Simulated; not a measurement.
## SiH₄O: single-point calculation

- system: SiH₄O
- method: RHF-MP2, frozen core/def2-QZVPP

The geometry comes from this level: PBE0-D4/def2-TZVP.

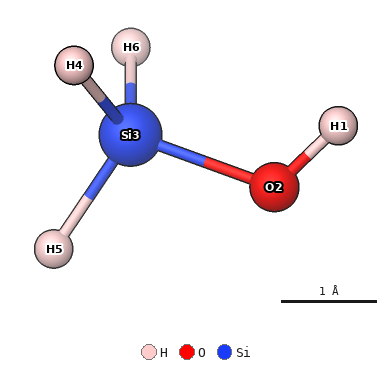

*The input geometry (ball-and-stick view, seen at a tilt; atoms are numbered from 1 in the order of the input).*

### Input
```yaml
crystal:
  periodic: [false, false, false]
  atoms:
    - {symbol: H, position_ang: [-0.343800, -1.663499, -1.216195]}
    - {symbol: O, position_ang: [-0.432480, -1.261134, -0.351827]}
    - {symbol: Si, position_ang: [-1.726093, -0.274315, -0.090842]}
    - {symbol: H, position_ang: [-1.717654, 0.897947, -1.008905]}
    - {symbol: H, position_ang: [-1.610059, 0.184923, 1.311803]}
    - {symbol: H, position_ang: [-3.014527, -0.995722, -0.282310]}
basis:
  gaussian: {orbitals: "def2-QZVPP.json"}
correlation: {method: mp2}
```

Run on 4 threads of AMD EPYC, 180 GiB of memory available, shared host.

Command:
```bash
dft run in.yaml --threads 4 --pin off --events-out ev --progress --plain --max-ram 9574MiB
```

### Log
```
Functional definition: HF
  name "HF"
  cite "Fock, Z. Phys. 61, 126 (1930) doi:10.1007/BF01340294"
  parent pbe
  exchange = exact_x
  correlation = 0
1466 factors; integrals over basis functions are off by at most 7.6e-4 eV
mean field evaluation 1: about -9963.0378 eV, gradient 3.5e1 eV
mean field evaluation 2: about -9963.0388 eV, gradient 3.5e1 eV
mean field evaluation 4: about -9965.4354 eV, gradient 2.4e0 eV
mean field evaluation 8: about -9965.4601 eV, gradient 8.2e-2 eV
mean field -9965.46011193 eV, -366.2239042820 hartree, gradient 2.4e-6 eV, S^2 0.000000; 0 other end points of the search recorded, 0 dependent functions left out
6 core orbitals not correlated: weight in the atoms' cores, before any rotation towards them, 1.000 or more for the frozen orbitals, at most 0.000 for the correlated occupied ones
reference -9965.46011193 eV, -366.2239042820 hartree; 7, 7 occupied and 234, 234 virtual orbitals, 1466 factors
second order -11.04496872 eV of doubles, -0.00000000 eV of singles
Total energy: -9976.50508065 eV, -366.6297993960 hartree
```

### Summary

```tsv
quantity	value
outcome	converged
total energy	−9976.5051 eV
mean-field energy	−9965.4601 eV
SCF solution under orbital rotations	stable
wall time	8.5 s (CPU time 22 s)
peak memory	0.59 GiB
```
